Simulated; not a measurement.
# KPrBr4: from a guess to a relaxed structure, part 3 of 3

Aim: relax a trial structure of KPrBr4 and see where it ends.

DFT PBE, scalar-relativistic, plane waves, PAW; 4f electrons in the core of a trivalent norm-conserving potential.

### 4 Relaxation on the finer mesh

The end of the coarse run is made exact in the group found at a tolerance of 0.06 Å and reduced to its primitive cell.

input.yaml

```yaml
crystal:
  lattice:
    - [5.2960202043, 0.0, 0.0]
    - [-2.6480101021, 4.5864880358, 0.0]
    - [0.0, 0.0, 8.1001017112]
  atoms:
    - { symbol: K, position: [0.0, 0.0, 0.5] }
    - { symbol: Pr, position: [0.0, 0.0, 0.0] }
    - { symbol: Br, position: [0.3333333333, 0.6666666667, 0.7922350033] }
    - { symbol: Br, position: [0.3333333333, 0.6666666667, 0.2077649967] }
    - { symbol: Br, position: [0.6666666667, 0.3333333333, 0.7922350033] }
    - { symbol: Br, position: [0.6666666667, 0.3333333333, 0.2077649967] }
basis:
  ecutwfc: 660
kpoints:
  mp_grid: { grid: [12, 12, 6] }
hamiltonian:
  xc: pbe
  pseudopotentials:
    kind: paw
    paw: { Pr: "pseudopotentials/pbe/nc/lanthanide_3plus/Pr.nc.paw" }
scf:
  occupations: { method: gaussian, width: 0.02 }
output:
  forces: true
  stress: true
  eigenvalues: true
  write_density: true
  write_potential: true
  elf: true
  volumetric_format: npy
relax:
  adjacent_minimum: "off"
  f_tol: 0.01
  max_steps: 80
  cell: { stress_tol: 0.05 }
```

The run is started by

```sh
$ dft run input.yaml --threads 1 --pin off --max-ram 2560MiB --backend cpu --events-out ev --progress --plain --runs-dir out
```

Log:

```text
Warning: RAYON_NUM_THREADS=1 ignored (pool sized by the plan → 1); use --threads N
Pr: read from a norm-conserving record beside PAW files; such a site has no one-centre terms, and under a hybrid no exact exchange with its core (scaled_semilocal), whatever hamiltonian.pseudopotentials.frozen_core_exchange says
Engine: dft, aarch64-unknown-linux-gnu
Pseudopotentials: kind: paw
Pseudopotential: K, paw, valence charge 9, recommended cutoff 420 eV (normal), K.paw
Pseudopotential: Pr, nc, valence charge 11, recommended cutoff 653.07327 eV (normal), <dir>
Pseudopotential: Br, paw, valence charge 7, recommended cutoff 420 eV (normal), Br.paw
Functional definition: PBE
  parameter kappa = 0.804
  parameter beta = 0.06672455060314922
  exchange = pbe_x(kappa = kappa, mu = beta*pi^2/3)
  correlation = pbe_c(beta = beta)
Crystal: 6 atoms, lattice volume = 196.753 Å³
Basis set: ecut = 660 eV, 7569 PW (Γ), exchange–correlation on 90×90×144 points (8 copies of the dense FFT grid, shifted against one another)
Bands: 30, of which v1, the nominal top of the filled ones, is band 24 counted from 1 (23 counted from 0)
Symmetry: 24 space group operations
Space group: P6/mmm (ITA 191), of the structure as read, at distance tolerance 5.8e-5 Å
k-points: 76 of 864
Non-local potential: K, projectors of the file, l = 0: 3, l = 1: 2, l = 2: 2
Non-local potential: Pr, projectors of the file, l = 0: 2, l = 1: 2, l = 2: 2, l = 3: 1
Non-local potential: Br, projectors of the file, l = 0: 2, l = 1: 2, l = 2: 2
PAW form: soft (Blöchl's): semilocal exchange-correlation on the pseudo side does not see the compensation charge
PAW one-centre angular grid: K, 110 points (default); XC on 64 Gauss nodes
PAW one-centre angular grid: Br, 110 points (default); XC on 64 Gauss nodes
Initial density: superposition of atomic densities (chi_scale 0.1, normalization cell, long waves kept (reshape's long-wave potential 0.08 eV rms))
Initial wavefunctions: pseudopotential atomic-orbital guess
Functional: x = pbe(κ = 0.804, μ = 0.2195149727645171), c = pbe(β = 0.06672455060314922)
SCF iter   1: F=—  HF=-13681.653573 eV  |F-HF|=—  |Δ(HF+E_count)|=         —  Δρ=4.05e-2  dr2=8.19e0  ethr=3.10e-3  ⟨swp⟩=9.3  Hψ=12666  notcnv=0
preconditioner: auto → Kerker (q_TF=auto, 2.157 Å⁻¹)  [metal: Δε(μ)=0.008 eV  Ē_g=6.893 eV  σ=0.020 eV  W_gap=0.21  n_scr=34 (ndim 8)  ℏωp=15.0 eV  f_vac=0.001  D(μ)=6.49/eV (n_scr^D=42)]
SCF iter   2: F=—  HF=-13680.439101 eV  |F-HF|=—  |Δ(HF+E_count)|=    1.21e0  Δρ=1.53e-2  dr2=1.01e0  ethr=3.10e-3  ⟨swp⟩=3.0  Hψ=5065  notcnv=0  defer=78
preconditioner: auto → Resta (q_TF=auto, 2.157 Å⁻¹)  ε∞=8.9  [insulator: Δε(μ)=0.064 eV  Ē_g=4.602 eV  σ=0.020 eV  W_gap=0.97  n_scr=34 (ndim 8)  ℏωp=13.0 eV  f_vac=0.010  D(μ)=0.02/eV (n_scr^D=0)  ε∞_Penn≈8.9]
SCF iter   3: F=—  HF=-13680.166598 eV  |F-HF|=—  |Δ(HF+E_count)|=   2.73e-1  Δρ=7.06e-3  dr2=2.83e-1  ethr=2.10e-3  ⟨swp⟩=2.0  Hψ=4269  notcnv=0  defer=79
SCF iter   4: F=—  HF=-13680.074728 eV  |F-HF|=—  |Δ(HF+E_count)|=   9.19e-2  Δρ=2.08e-3  dr2=2.49e-2  ethr=5.90e-4  ⟨swp⟩=2.4  Hψ=4385  notcnv=0  defer=82
SCF iter   5: F=—  HF=-13680.067068 eV  |F-HF|=—  |Δ(HF+E_count)|=   7.66e-3  Δρ=6.54e-4  dr2=1.83e-3  ethr=5.19e-5  ⟨swp⟩=3.1  Hψ=4038  notcnv=0  defer=82
SCF iter   6: F=—  HF=-13680.067306 eV  |F-HF|=—  |Δ(HF+E_count)|=   2.38e-4  Δρ=1.48e-4  dr2=6.60e-5  ethr=3.82e-6  ⟨swp⟩=2.0  Hψ=3639  notcnv=0  defer=82
SCF iter   7: F=—  HF=-13680.067379 eV  |F-HF|=—  |Δ(HF+E_count)|=   7.28e-5  Δρ=3.61e-5  dr2=4.49e-6  ethr=1.38e-7  ⟨swp⟩=2.1  Hψ=4029  notcnv=0  defer=80
SCF iter   8: F=—  HF=-13680.067384 eV  |F-HF|=—  |Δ(HF+E_count)|=   4.93e-6  Δρ=9.48e-6  dr2=4.81e-7  ethr=9.35e-9  ⟨swp⟩=2.0  Hψ=3768  notcnv=0  defer=82
SCF iter   9: F=-13680.067384 eV  HF=-13680.067384 eV  |F-HF|=2.80e-8  |Δ(HF+E_count)|=   8.43e-8  Δρ=2.83e-6  dr2=4.86e-8  ethr=2.08e-10  ⟨swp⟩=18.0  Hψ=20077  notcnv=0
SCF 1 converged in 9 iterations: F = -13680.067384 eV  dr2 = 4.86e-8
relax step   1: F+E_penalty+E_count = -13680.06738413 eV  Δ(F+E_penalty+E_count) = +0.000e0 eV  max|allowed force component| = 2.670e-2 eV/Å  Δτ_max = 0.0000 Å  P = +0.041 GPa  Ω = 196.753 Å³  (9 SCF iters, dr2 threshold 1.00e-7 eV, accepted)
Crystal: 6 atoms, lattice volume = 196.789 Å³
Initial density: handed on by an earlier stage of this run
Initial wavefunctions: those handed on with the density
iter 1 solved again at ethr=6.70e-7 eV; its pass at ethr=3.10e-3 eV (dr2=3.22e-4 eV) is discarded
SCF iter   1: F=—  HF=-13680.068355 eV  |F-HF|=—  |Δ(HF+E_count)|=         —  Δρ=2.88e-4  dr2=2.44e-4  ethr=6.70e-7  ⟨swp⟩=3.0  Hψ=13748  notcnv=0
preconditioner: auto → Resta (q_TF=auto, 2.157 Å⁻¹)  ε∞=4.2  [insulator: Δε(μ)=0.594 eV  Ē_g=9.190 eV  σ=0.020 eV  W_gap=1.00  n_scr=34 (ndim 8)  ℏωp=16.3 eV  f_vac=0.054  D(μ)=0.00/eV (n_scr^D=0)  ε∞_Penn≈4.2]
SCF iter   2: F=—  HF=-13680.068304 eV  |F-HF|=—  |Δ(HF+E_count)|=   5.10e-5  Δρ=1.43e-4  dr2=5.47e-5  ethr=5.09e-7  ⟨swp⟩=2.1  Hψ=2900  notcnv=0
SCF iter   3: F=—  HF=-13680.068299 eV  |F-HF|=—  |Δ(HF+E_count)|=   5.56e-6  Δρ=2.67e-5  dr2=2.31e-6  ethr=1.14e-7  ⟨swp⟩=2.1  Hψ=3207  notcnv=0
SCF iter   4: F=—  HF=-13680.068280 eV  |F-HF|=—  |Δ(HF+E_count)|=   1.89e-5  Δρ=5.67e-6  dr2=1.44e-7  ethr=4.82e-9  ⟨swp⟩=2.0  Hψ=3212  notcnv=0
SCF iter   5: F=-13680.068280 eV  HF=-13680.068280 eV  |F-HF|=2.49e-8  |Δ(HF+E_count)|=   2.26e-8  Δρ=2.70e-6  dr2=4.14e-8  ethr=9.28e-11  ⟨swp⟩=10.2  Hψ=17765  notcnv=0
SCF 2 converged in 5 iterations: F = -13680.068280 eV  dr2 = 4.14e-8
relax step   2: F+E_penalty+E_count = -13680.06827987 eV  Δ(F+E_penalty+E_count) = -8.957e-4 eV  max|allowed force component| = 4.281e-3 eV/Å  Δτ_max = 0.0106 Å  P = -0.088 GPa  Ω = 196.789 Å³  energy of the carried Pulay correction = -2.516e-7 eV  (5 SCF iters, dr2 threshold 4.46e-8 eV, accepted)
Crystal: 6 atoms, lattice volume = 196.191 Å³
iter 1 solved again at ethr=2.73e-7 eV; its pass at ethr=3.10e-3 eV (dr2=1.31e-4 eV) is discarded
SCF iter   1: F=—  HF=-13680.068629 eV  |F-HF|=—  |Δ(HF+E_count)|=         —  Δρ=1.42e-4  dr2=1.01e-4  ethr=2.73e-7  ⟨swp⟩=3.0  Hψ=13709  notcnv=0
preconditioner: auto → Resta (q_TF=auto, 2.158 Å⁻¹)  ε∞=4.2  [insulator: Δε(μ)=0.578 eV  Ē_g=9.185 eV  σ=0.020 eV  W_gap=1.00  n_scr=34 (ndim 8)  ℏωp=16.3 eV  f_vac=0.052  D(μ)=0.00/eV (n_scr^D=0)  ε∞_Penn≈4.2]
SCF iter   2: F=—  HF=-13680.068608 eV  |F-HF|=—  |Δ(HF+E_count)|=   2.11e-5  Δρ=6.01e-5  dr2=1.29e-5  ethr=2.10e-7  ⟨swp⟩=2.1  Hψ=2778  notcnv=0
SCF iter   3: F=—  HF=-13680.068591 eV  |F-HF|=—  |Δ(HF+E_count)|=   1.70e-5  Δρ=2.55e-5  dr2=2.57e-6  ethr=2.68e-8  ⟨swp⟩=2.5  Hψ=3644  notcnv=0
SCF iter   4: F=—  HF=-13680.068590 eV  |F-HF|=—  |Δ(HF+E_count)|=   3.75e-7  Δρ=4.71e-6  dr2=7.55e-8  ethr=5.36e-9  ⟨swp⟩=2.1  Hψ=3622  notcnv=0
SCF iter   5: F=-13680.068590 eV  HF=-13680.068590 eV  |F-HF|=3.53e-10  |Δ(HF+E_count)|=   1.84e-8  Δρ=1.08e-6  dr2=3.24e-9  ethr=1.05e-10  ⟨swp⟩=9.9  Hψ=16758  notcnv=0
SCF 3 converged in 5 iterations: F = -13680.068590 eV  dr2 = 3.24e-9
relax step   3: F+E_penalty+E_count = -13680.06859038 eV  Δ(F+E_penalty+E_count) = -3.105e-4 eV  max|allowed force component| = 4.448e-4 eV/Å  Δτ_max = 0.0028 Å  P = -0.047 GPa  Ω = 196.191 Å³  energy of the carried Pulay correction = +3.852e-6 eV  (5 SCF iters, dr2 threshold 5.04e-8 eV, accepted)
Initial wavefunctions: pseudopotential atomic-orbital guess (no wavefunctions were taken with the density)
iter 1 solved again at ethr=3.07e-7 eV; its pass at ethr=3.10e-3 eV (dr2=1.47e-4 eV) is discarded
SCF iter   1: F=—  HF=-13680.068606 eV  |F-HF|=—  |Δ(HF+E_count)|=         —  Δρ=1.91e-6  dr2=4.57e-9  ethr=3.07e-7  ⟨swp⟩=4.1  Hψ=18469  notcnv=0
eigensolver tolerance schedule: the retry pair's looser diagonalisation over-reported the residual by 32225.40 of it (diagonalisation noise at an unbounded share of the residual, at the tolerance the schedule requests for it); recorded, not acted on — ethr = c·dr2/N_el stays at c = 1.0e-1
preconditioner: auto → Resta (q_TF=auto, 2.158 Å⁻¹)  ε∞=4.2  [insulator: Δε(μ)=0.586 eV  Ē_g=9.188 eV  σ=0.020 eV  W_gap=1.00  n_scr=34 (ndim 8)  ℏωp=16.3 eV  f_vac=0.051  D(μ)=0.00/eV (n_scr^D=0)  ε∞_Penn≈4.2]
SCF iter   2: F=—  HF=-13680.068587 eV  |F-HF|=—  |Δ(HF+E_count)|=   1.90e-5  Δρ=9.39e-7  dr2=1.43e-9  ethr=9.52e-12  ⟨swp⟩=4.0  Hψ=7026  notcnv=0
SCF iter   3: F=—  HF=-13680.068587 eV  |F-HF|=—  |Δ(HF+E_count)|=   1.72e-9  Δρ=4.68e-7  dr2=4.32e-10  ethr=2.97e-12  ⟨swp⟩=1.0  Hψ=2302  notcnv=0
SCF iter   4: F=—  HF=-13680.068587 eV  |F-HF|=—  |Δ(HF+E_count)|=  5.07e-10  Δρ=2.36e-7  dr2=1.67e-10  ethr=1.00e-12  ⟨swp⟩=2.7  Hψ=3689  notcnv=0
SCF iter   5: F=-13680.068587 eV  HF=-13680.068587 eV  |F-HF|=5.46e-12  |Δ(HF+E_count)|=  1.02e-10  Δρ=6.19e-8  dr2=7.74e-12  ethr=1.00e-12  ⟨swp⟩=5.1  Hψ=12042  notcnv=0
SCF 4 converged in 5 iterations: F = -13680.068587 eV  dr2 = 7.74e-12
relax step   4: F+E_penalty+E_count = -13680.06858697 eV  Δ(F+E_penalty+E_count) = +3.403e-6 eV  max|allowed force component| = 4.423e-4 eV/Å  Δτ_max = 0.0000 Å  P = -0.047 GPa  Ω = 196.191 Å³  stress off target by 4.83e-2 GPa  SCF on the basis re-selected at this cell (its energy is not comparable with the rows above)  (5 SCF iters)
basis re-selected at this cell: Δ(F+E_penalty+E_count) = +3.403e-6 eV, ΔP = -0.000 GPa vs the last step (what re-selecting the basis moved, of the pressure what is left beyond the Pulay correction that the steps carried, after the strain that the cell walked since its last selection, with what the two solves' SCF thresholds leave and, on support functions, any second-order correction that the steps lacked; it is no measure of the basis error at this ecutwfc). This SCF's stress stands 4.83e-2 GPa from its target on what of the cell is left free (relax.cell.stress_tol is 5.00e-2 GPa) and its largest allowed force component is 4.42e-4 eV/Å (relax.f_tol is 1.00e-2 eV/Å): within both
SCF converged after 5 iterations
Free energy (F): -13680.068587 eV
Harris-Foulkes:  -13680.068587 eV  (|F-HF|=5.46e-12)
Internal energy: -13680.068587 eV  (E = F + TS)
E sigma→0 (E₀):  -13680.068587 eV
Fermi energy:    5.710327 eV
--- Per-component energies (eV) ---
  E_band       = -268.666869
  E_kinetic    = 1015.713269
  E_local      = -1992.008990  (includes V_loc(G=0)·N_el)
  E_nonlocal   = 356.643184
  E_hartree    = 589.110903
  E_xc         = -1424.871502
  E_vxc        = -751.517807  (∫ρ·V_xc dr)
  E_paw        = -9768.921523  (= ΣΔE_a)
  E_vpaw       = -75.718298  (= ΣTr[D̂ρ^β])
  E_aug_tail   = -0.000001  (compensation charges beyond the density's cutoff)
  E_ewald      = -2455.733928
  E_smearing   = -0.000000  (= −TS)
  E_closure    = -0.000000  (closes the sum)
  Σ components = -13680.068587   (vs F -13680.068587, Δ=0.00e0)
--- Forces (eV/Å), atoms counted from 1 ---
  atom   1  K      0.00000000     0.00000000     0.00000000
  atom   2  Pr    -0.00000000    -0.00000000     0.00000000
  atom   3  Br     0.00000000     0.00000000    -0.00044234
  atom   4  Br     0.00000000     0.00000000     0.00044234
  atom   5  Br    -0.00000000    -0.00000000    -0.00044234
  atom   6  Br    -0.00000000    -0.00000000     0.00044234
  max |Σ_I F_I| component: 7.40e-17 eV/Å
--- Stress (GPa, compression-positive) ---
       -0.048349       0.000000       0.000000
        0.000000      -0.048349      -0.000000
        0.000000      -0.000000      -0.044693
  P = ⅓ Tr σ = -0.0471 GPa (-0.471 kbar)
--- Band table (eV; the first three rows and the last of 76) ---
  k-point 0: bands = ["-33.0321", "-25.5615", "-14.9084", "-14.6752", "-14.6752", "-9.9847", "-9.6770", "-9.0539", "-8.9872", "-8.9872", "-8.4171", "-8.1617", "0.7595", "0.9588", "0.9588", "1.6108", "1.6108", "2.9291", "3.1180", "3.3605", "3.3605", "3.7673", "3.7673", "4.5699", "6.0190", "7.2367", "7.2367", "7.4605", "7.9898", "7.9898"]
  k-point 1: bands = ["-33.0321", "-25.5615", "-14.9082", "-14.6752", "-14.6752", "-9.9883", "-9.6702", "-9.0587", "-8.9872", "-8.9872", "-8.4147", "-8.1643", "0.8166", "0.9656", "0.9656", "1.6006", "1.6006", "2.9624", "2.9811", "3.3657", "3.3657", "3.7628", "3.7628", "4.5164", "6.0860", "7.2576", "7.2576", "7.6540", "7.9866", "7.9866"]
  k-point 2: bands = ["-33.0321", "-25.5615", "-14.9078", "-14.6752", "-14.6752", "-9.9952", "-9.6567", "-9.0684", "-8.9873", "-8.9873", "-8.4100", "-8.1697", "0.9493", "0.9800", "0.9800", "1.5795", "1.5795", "2.7039", "3.0359", "3.3764", "3.3764", "3.7535", "3.7535", "4.4032", "6.2358", "7.3003", "7.3003", "7.9802", "7.9802", "8.0897"]
  k-point 75: bands = ["-33.0315", "-25.5611", "-14.8936", "-14.6997", "-14.6997", "-9.2294", "-9.2294", "-9.1234", "-9.1234", "-9.1073", "-8.8832", "-8.8832", "0.3146", "0.8648", "1.9891", "1.9891", "2.6159", "2.6159", "2.6548", "2.6548", "3.3515", "3.3515", "5.1731", "5.4042", "6.2675", "7.3815", "7.3815", "7.6766", "7.6766", "8.5846"]
--- Relaxed structure (3 steps of the walk, 3 accepted, 1 SCFs on fresh bases) ---
  F+E_penalty+E_count = -13680.06858697 eV   max|allowed force component| = 4.423e-4 eV/Å   (the final SCF, on the basis selected at the relaxed cell)
  cell:  # Å, volume = 196.1912 Å³
    - [5.302205383081497, -2.8901283521110263e-11, -2.14140087424563e-30]
    - [-2.6511026915157196, 4.591844557845628, 3.4034715901103187e-19]
    - [1.1622858001467433e-33, 6.010800820924635e-19, 8.05815738003266]
  atoms:
    - { symbol: K, position: [-1.7453740121009325e-34, -1.5648180798146291e-34, 0.4999999999999999] }
    - { symbol: Pr, position: [-4.572452479266888e-35, 1.2028782756215831e-35, -7.24454326306137e-71] }
    - { symbol: Br, position: [0.33333333333333326, 0.6666666666666666, 0.7905738737064457] }
    - { symbol: Br, position: [0.33333333333333326, 0.6666666666666666, 0.20942612629355398] }
    - { symbol: Br, position: [0.6666666666666665, 0.3333333333333333, 0.7905738737064457] }
    - { symbol: Br, position: [0.6666666666666665, 0.3333333333333333, 0.20942612629355398] }
```

Wall time 3 min (1 thread of Arm Neoverse V2, shared host); peak memory 0.93 GiB.

Relaxation path:

| step | energy from step 1 (eV/cell) | largest force component (eV/Å) | pressure (GPa) | volume (Å³) |
| --- | --- | --- | --- | --- |
| 1 | 0.0000 | 0.0267 | 0.04 | 196.75 |
| 2 | -0.0009 | 0.0043 | -0.09 | 196.79 |
| 3 | -0.0012 | 0.0004 | -0.05 | 196.19 |
| 4 | -0.0012 | 0.0004 | -0.05 | 196.19 |

Step 1 is the start. Step 4 repeats the geometry before it on a plane-wave basis chosen anew for that cell, so its energy need not be comparable with the rows above.

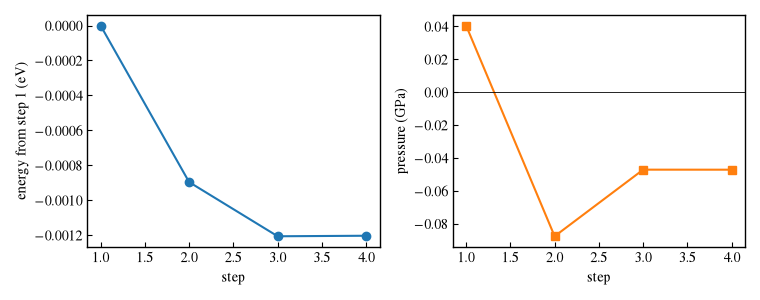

Energy and pressure along the relaxation.

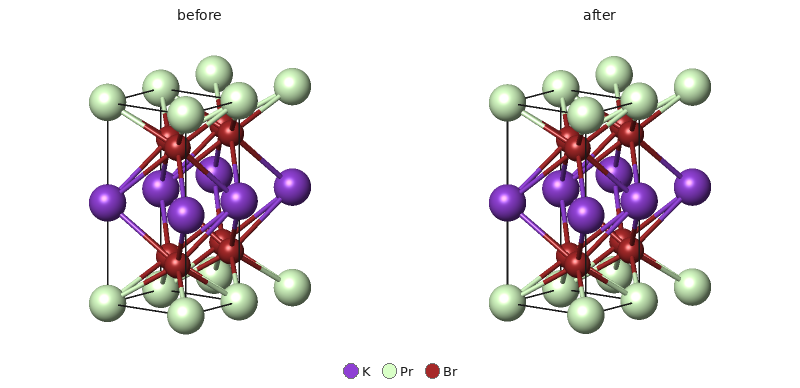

Before and after, at one scale. The change is too small to see at this scale.

|  | before | after | change |
| --- | --- | --- | --- |
| a (Å) | 5.296 | 5.302 | +0.1 % |
| b (Å) | 5.296 | 5.302 | +0.1 % |
| c (Å) | 8.100 | 8.058 | -0.5 % |
| volume (Å³/atom) | 32.79 | 32.70 | -0.3 % |
| shortest distance (Å) | 3.058 | 3.061 | +0.1 % |
| space group (0.01 Å) | P6/mmm | P6/mmm | same |

Forces and stress were held to the start's 24 operations: a distortion of lower symmetry was not tested.

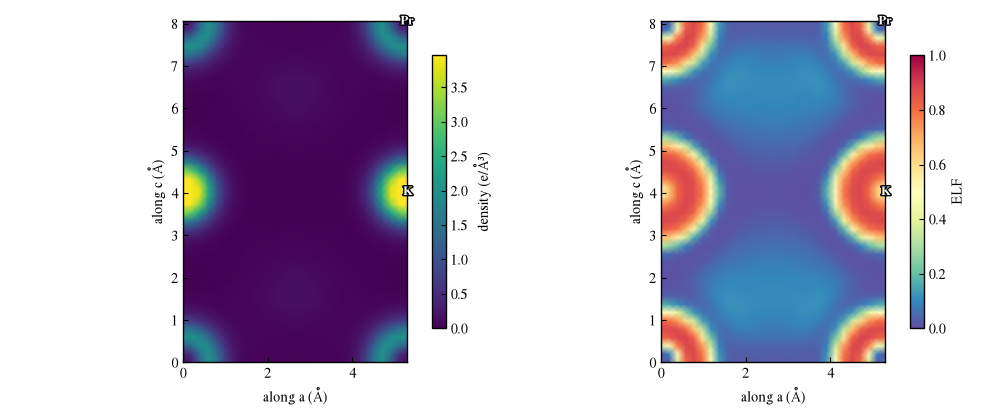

Density (left) and ELF (right) in a lattice plane of the grid's cell (edges 5.30 and 8.06 Å, at 0.000 of the third edge), which holds K and Pr. Only atoms in the plane are labelled. Both are smooth fields of the valence electrons: close to the nuclei they are not physical.

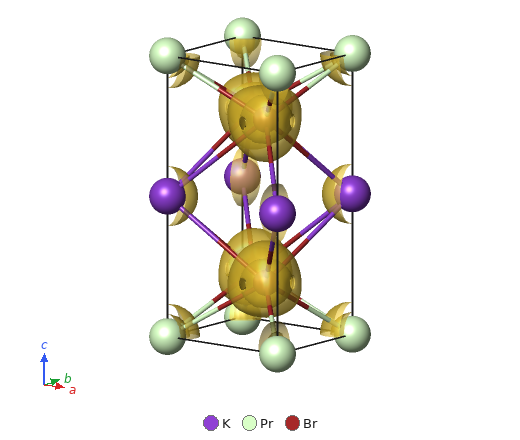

Surface of ELF = 0.84, drawn in one cell.

Maxima of ELF outside the ion cores: 0.90 beside Br, off the lines to its neighbours, 0.9 Å from Br.

### 5 Variant: xc_grid 1, ecutwfc left out

input.yaml

```yaml
crystal:
  lattice:
    - [5.3022053831, 0.0, 0.0]
    - [-2.6511026915, 4.5918445578, 0.0]
    - [0.0, 0.0, 8.05815738]
  atoms:
    - { symbol: K, position: [0.0, 0.0, 0.5] }
    - { symbol: Pr, position: [0.0, 0.0, 0.0] }
    - { symbol: Br, position: [0.3333333333, 0.6666666667, 0.7905738737] }
    - { symbol: Br, position: [0.3333333333, 0.6666666667, 0.2094261263] }
    - { symbol: Br, position: [0.6666666667, 0.3333333333, 0.7905738737] }
    - { symbol: Br, position: [0.6666666667, 0.3333333333, 0.2094261263] }
basis:
  xc_grid: 1
kpoints:
  mp_grid: { grid: [12, 12, 6] }
hamiltonian:
  xc: pbe
  pseudopotentials:
    kind: paw
    paw: { Pr: "pseudopotentials/pbe/nc/lanthanide_3plus/Pr.nc.paw" }
scf:
  occupations: { method: gaussian, width: 0.02 }
output:
  forces: true
  eigenvalues: true
  stress: true
```

The run is started by

```sh
$ dft run input.yaml --threads 1 --pin off --max-ram 2560MiB --backend cpu --events-out ev --progress --plain --runs-dir out
```

Log, shortened:

```text
Warning: RAYON_NUM_THREADS=1 ignored (pool sized by the plan → 1); use --threads N
Pr: read from a norm-conserving record beside PAW files; such a site has no one-centre terms, and under a hybrid no exact exchange with its core (scaled_semilocal), whatever hamiltonian.pseudopotentials.frozen_core_exchange says
[...]
[... 2 set-up lines as earlier in the session ...]
[...]
  atom   3  Br     0.00000000    -0.00000000    -0.00044634
  atom   4  Br     0.00000000    -0.00000000     0.00044634
  atom   5  Br    -0.00000000     0.00000000    -0.00044634
  atom   6  Br    -0.00000000     0.00000000     0.00044634
[...]
--- Stress (GPa, compression-positive) ---
       -0.048113      -0.000000       0.000000
        0.000000      -0.048113       0.000000
        0.000000       0.000000      -0.044416
  P = ⅓ Tr σ = -0.0469 GPa (-0.469 kbar)
--- Band table (eV; the first three rows and the last of 76) ---
[... band rows left out ...]
[...]
```

Run time: 49 s. Hardware: 1 thread of Arm Neoverse V2, shared host; peak memory 0.83 GiB.

```
    run     ending  energy change  pressure (GPa)  gap (eV)  force (eV/Å)  cycles   time
 step 4  converged              0             0.0      0.59          0.00       -  3 min
variant  converged   0.0 meV/atom             0.0      0.59          0.00       9   49 s
```

Changing the numerical grids and cutoff hardly moves the energy: 0.0 meV/atom.

### 6 Summary of results

What follows sums up all 3 parts. Changes of volume or cell count from the first structure of part 1.

```
                              quantity                                                                       value
symmetry at the end (tolerance 0.02 Å)                                                space group P6/mmm (No. 191)
                     conventional cell  a = 5.302 Å, b = 5.302 Å, c = 8.058 Å, α = 90.00°, β = 90.00°, γ = 120.00°
                                volume                                                               32.70 Å³/atom
              energy over the elements                                                               -1.17 eV/atom
                       gap on the mesh                                                                     0.59 eV
```

**Reading.** The space group P6/mmm (No. 191) is kept, and the volume per atom grows by 5.1 % from the first guess. It lies below the elements, which doesn't yet make it stable: competing phases were not computed in this session. No finished test with a distortion of lower symmetry is shown, so the end may be a saddle point. These runs have no spin-orbit coupling; with Pr it would split and shift bands. The lanthanide's 4f electrons sit in the core of its potential, so it is trivalent by construction and shows no f bands or moments.
